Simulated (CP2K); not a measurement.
# CH2N2 (cyanamide) at revPBE-D3(BJ)/TZV2P-MOLOPT-PBE-GTH (core potential)

What is the vertical singlet–triplet gap of CH2N2 (cyanamide) at revPBE-D3(BJ)/TZV2P-MOLOPT-PBE-GTH (core potential)? 

The calculation is run with CP2K 2026.2.

1 further run of the same task is left out (set aside as unsound or not needed).

**Measured values to compare with.**

From NIST CCCBDB, for the gas: dipole moment 4.32 D.

The results are compared with them further down.

### 1 The molecule

CH2N2: 5 atoms, total charge 0, spin state singlet. As SMILES, `N#CN`. The shape is that of a PBE0-D4/def2-TZVP optimisation.

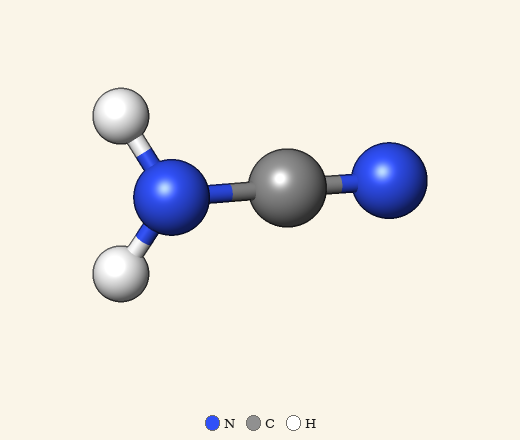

Viewed from a chosen angle; nitrogen blue, carbon grey, hydrogen white.

### 2 The energy at revPBE-D3(BJ)/TZV2P-MOLOPT-PBE-GTH (core potential)

File mol.inp:

```
&GLOBAL
  PROJECT_NAME mol
  RUN_TYPE ENERGY
  PRINT_LEVEL MEDIUM
&END GLOBAL

&FORCE_EVAL
  METHOD QUICKSTEP
  &DFT
    BASIS_SET_FILE_NAME BASIS_MOLOPT_UZH
    POTENTIAL_FILE_NAME POTENTIAL_UZH
    &QS
      METHOD GPW
      EPS_DEFAULT 1.0E-10
    &END QS
    &MGRID
      CUTOFF 400
      REL_CUTOFF 50
      NGRIDS 4
    &END MGRID
    &POISSON
      PERIODIC NONE
      POISSON_SOLVER MULTIPOLE
    &END POISSON
    &SCF
      SCF_GUESS ATOMIC
      EPS_SCF 1.0E-06
      MAX_SCF 40
      &OT
        MINIMIZER DIIS
        PRECONDITIONER FULL_ALL
      &END OT
      &OUTER_SCF
        EPS_SCF 1.0E-06
        MAX_SCF 5
      &END OUTER_SCF
    &END SCF
    &XC
      &XC_FUNCTIONAL
        &PBE
          PARAMETRIZATION REVPBE
        &END PBE
      &END XC_FUNCTIONAL
      &VDW_POTENTIAL
        POTENTIAL_TYPE PAIR_POTENTIAL
        &PAIR_POTENTIAL
          TYPE DFTD3(BJ)
          PARAMETER_FILE_NAME dftd3.dat
          REFERENCE_FUNCTIONAL revPBE
          R_CUTOFF 15
        &END PAIR_POTENTIAL
      &END VDW_POTENTIAL
    &END XC
    &PRINT
      &MOMENTS
        PERIODIC F
        REFERENCE COM
        MAX_MOMENT 1
      &END MOMENTS
      &MO_CUBES
        NLUMO 3
        NHOMO -1
        WRITE_CUBE F
      &END MO_CUBES
      &HIRSHFELD OFF
      &END HIRSHFELD
    &END PRINT
  &END DFT
  &SUBSYS
    &CELL
      ABC 8.3 9.5 9.3
      PERIODIC NONE
    &END CELL
    &COORD
      N      4.823905     3.477065     5.811075
      C      4.592835     4.223805     4.961915
      N      4.368135     5.061425     3.946895
      H      3.476095     4.952695     3.488925
      H      4.619515     6.022935     4.118995
    &END COORD
    &KIND N
      BASIS_SET TZV2P-MOLOPT-PBE-GTH-q5
      POTENTIAL GTH-PBE-q5
    &END KIND
    &KIND C
      BASIS_SET TZV2P-MOLOPT-PBE-GTH-q4
      POTENTIAL GTH-PBE-q4
    &END KIND
    &KIND H
      BASIS_SET TZV2P-MOLOPT-PBE-GTH-q1
      POTENTIAL GTH-PBE-q1
    &END KIND
  &END SUBSYS
&END FORCE_EVAL
```

Started as:

```bash
$ OMP_NUM_THREADS=1 cp2k.psmp -i mol.inp > mol.out 2>&1
```

Standard output (excerpt; [...] marks lines left out):

```text
CP2K| version string:                                       CP2K version 2026.2
[...]
 GLOBAL| Method name                                                        CP2K
[...]
 GLOBAL| Run type                                                         ENERGY
[...]
 DFT| Spin restricted Kohn-Sham (RKS) calculation                            RKS
 DFT| Multiplicity                                                             1
[...]
 DFT| Charge                                                                   0
[...]
 FUNCTIONAL| PBE:
[...]
 QS| Method:                                                                 GPW
[...]
 QS| Density cutoff [a.u.]:                                                200.0
[...]
 QS| Relative density cutoff [a.u.]:                                        25.0
[...]
                             - Atoms:                                          5
[...]
                             - Spherical basis functions:                    115
[...]
 Number of electrons:                                                         16
[...]
     1 OT DIIS     0.15E+00    0.7     0.17623800       -24.3678254127 -2.44E+01
[...]
    36 OT DIIS     0.15E+00    0.7     0.00000098       -26.7819168006 -2.62E-10
  *** SCF run converged in    36 steps ***
[...]
  Overlap energy of the core charge distribution:               0.00000758718118
  Self energy of the core charge distribution:                -65.83934578881464
  Core Hamiltonian energy:                                     19.78739431907416
  Hartree energy:                                              26.78604171195259
  Exchange-correlation energy:                                 -7.51000493949411
  Dispersion energy:                                           -0.00600969054718
  Total energy:                                               -26.78191680064801
[...]
                     Mulliken Population Analysis
 #  Atom  Element  Kind  Atomic population                           Net charge
       1     N        1          5.557082                             -0.557082
       2     C        2          3.457610                              0.542390
       3     N        1          5.023169                             -0.023169
       4     H        3          0.981274                              0.018726
       5     H        3          0.980866                              0.019134
 # Total charge                             16.000000                 -0.000000
[...]
  Dipole moment [Debye]
    X= -0.1567798E+01 Y=  0.3286764E+01 Z= -0.2742419E+01  Total=      4.5586921
[...]
 WARNING : did not converge in ot_eigensolver
 number of iterations          299  exceeded maximum
 current gradient / target gradient   1.0699014986534283E-003  /    1.0000000000000001E-005
[...]
 HOMO - LUMO gap [eV] :    6.370033
 ENERGY| Total FORCE_EVAL ( QS ) energy [hartree]            -26.781916800648009
[...]
```

Wall time 27 s (1 thread of Arm Neoverse V2, shared host); peak memory 0.64 GiB.

### 3 The triplet, same level

File gas.inp:

```
&GLOBAL
   PROJECT gas
   RUN_TYPE ENERGY
   PRINT_LEVEL MEDIUM
&END GLOBAL
&FORCE_EVAL
   METHOD Quickstep
   &DFT
      BASIS_SET_FILE_NAME BASIS_MOLOPT_UZH
      POTENTIAL_FILE_NAME POTENTIAL_UZH
      MULTIPLICITY 3
      UKS T
      &QS
         METHOD GPW
         EPS_DEFAULT 1.0E-10
      &END QS
      &MGRID
         CUTOFF 400
         REL_CUTOFF 50
         NGRIDS 4
      &END MGRID
      &POISSON
         PERIODIC NONE
         POISSON_SOLVER MULTIPOLE
      &END POISSON
      &SCF
         SCF_GUESS ATOMIC
         EPS_SCF 1.0E-06
         MAX_SCF 30
         &OT
            MINIMIZER DIIS
            PRECONDITIONER FULL_ALL
         &END OT
         &OUTER_SCF
            EPS_SCF 1.0E-06
            MAX_SCF 8
         &END OUTER_SCF
      &END SCF
      &XC
         &XC_FUNCTIONAL
            &PBE
               PARAMETRIZATION REVPBE
            &END PBE
         &END XC_FUNCTIONAL
         &VDW_POTENTIAL
            POTENTIAL_TYPE PAIR_POTENTIAL
            &PAIR_POTENTIAL
               TYPE DFTD3(BJ)
               PARAMETER_FILE_NAME dftd3.dat
               REFERENCE_FUNCTIONAL revPBE
               R_CUTOFF 15
            &END PAIR_POTENTIAL
         &END VDW_POTENTIAL
      &END XC
      &PRINT
         &MOMENTS
            PERIODIC F
            REFERENCE COM
            MAX_MOMENT 1
         &END MOMENTS
         &MO_CUBES
            NLUMO 5
            NHOMO -1
            WRITE_CUBE F
         &END MO_CUBES
         &HIRSHFELD OFF
         &END HIRSHFELD
      &END PRINT
   &END DFT
   &SUBSYS
      &CELL
         ABC 8.3 9.5 9.3
         PERIODIC NONE
      &END CELL
      &COORD
         N      0.447810    -1.270520     1.345510
         C      0.216740    -0.523780     0.496350
         N     -0.007960     0.313840    -0.518670
         H     -0.900000     0.205110    -0.976640
         H      0.243420     1.275350    -0.346570
      &END COORD
      &TOPOLOGY
         &CENTER_COORDINATES
         &END CENTER_COORDINATES
      &END TOPOLOGY
      &KIND N
         BASIS_SET TZV2P-MOLOPT-PBE-GTH-q5
         POTENTIAL GTH-PBE-q5
      &END KIND
      &KIND C
         BASIS_SET TZV2P-MOLOPT-PBE-GTH-q4
         POTENTIAL GTH-PBE-q4
      &END KIND
      &KIND H
         BASIS_SET TZV2P-MOLOPT-PBE-GTH-q1
         POTENTIAL GTH-PBE-q1
      &END KIND
   &END SUBSYS
&END FORCE_EVAL
```

Started as:

```bash
$ OMP_NUM_THREADS=1 cp2k.psmp -i gas.inp -o gas.out
```

Standard output (excerpt; [...] marks lines left out):

```text
CP2K| version string:                                       CP2K version 2026.2
[...]
 GLOBAL| Method name                                                        CP2K
[...]
 GLOBAL| Run type                                                         ENERGY
[...]
 DFT| Spin unrestricted (spin-polarized) Kohn-Sham calculation               UKS
 DFT| Multiplicity                                                             3
[...]
 DFT| Charge                                                                   0
[...]
 FUNCTIONAL| PBE:
[...]
 QS| Method:                                                                 GPW
[...]
 QS| Density cutoff [a.u.]:                                                200.0
[...]
 QS| Relative density cutoff [a.u.]:                                        25.0
[...]
                             - Atoms:                                          5
[...]
                             - Spherical basis functions:                    115
[...]
 Number of electrons:                                                          9
[...]
     1 OT DIIS     0.15E+00    1.1     0.09416075       -24.3795143128 -2.44E+01
[...]
     1 OT DIIS     0.15E+00    2.4     0.00000061       -26.5621936721 -1.84E-09
  *** SCF run converged in     1 steps ***
[...]
  Overlap energy of the core charge distribution:               0.00000758718118
  Self energy of the core charge distribution:                -65.83934578881464
  Core Hamiltonian energy:                                     20.02825113066979
  Hartree energy:                                              26.77264918274768
  Exchange-correlation energy:                                 -7.51774609329836
  Dispersion energy:                                           -0.00600969054718
  Total energy:                                               -26.56219367206153
[...]
  Dipole moment [Debye]
    X= -0.1561436E+01 Y=  0.2325400E+01 Z= -0.2754561E+01  Total=      3.9285080
[...]
 WARNING : did not converge in ot_eigensolver
 number of iterations          299  exceeded maximum
 current gradient / target gradient   1.2080520044773443E-003  /    1.0000000000000001E-005
[...]
 WARNING : did not converge in ot_eigensolver
 number of iterations          299  exceeded maximum
 current gradient / target gradient   1.3763296800386599E-003  /    1.0000000000000001E-005
[...]
 HOMO - LUMO gap [eV] :    1.266677
 ENERGY| Total FORCE_EVAL ( QS ) energy [hartree]            -26.562193672061532
[...]
```

Wall time 77 s (1 thread of Arm Neoverse V2, shared host); peak memory 0.8 GiB.

### 4 Summary of results

Level: revPBE-D3(BJ)/TZV2P-MOLOPT-PBE-GTH (core potential).

| quantity | value |
| --- | --- |
| singlet: total energy | -26.78192 Eh |
| singlet: dipole moment | 4.56 D |
| singlet: HOMO energy | -6.58 eV |
| singlet: LUMO energy | -0.21 eV |
| singlet: HOMO–LUMO gap | 6.37 eV |
| singlet: dispersion energy | -15.78 kJ/mol |
| triplet: total energy | -26.56219 Eh |
| triplet: dipole moment | 3.93 D |
| triplet: HOMO energy (highest over α and β) | -0.97 eV |
| triplet: dispersion energy | -15.78 kJ/mol |
| triplet: ⟨S²⟩ | 2.007 |
| vertical energy of the triplet above the singlet | 5.979 eV |

At this shape the triplet lies 5.98 eV (138 kcal/mol) above the singlet. At revPBE-D3(BJ)/TZV2P-MOLOPT-PBE-GTH: Experiment gives 4.32 D for the dipole moment (NIST CCCBDB), so the computed value is 0.24 D (6 %) too high.
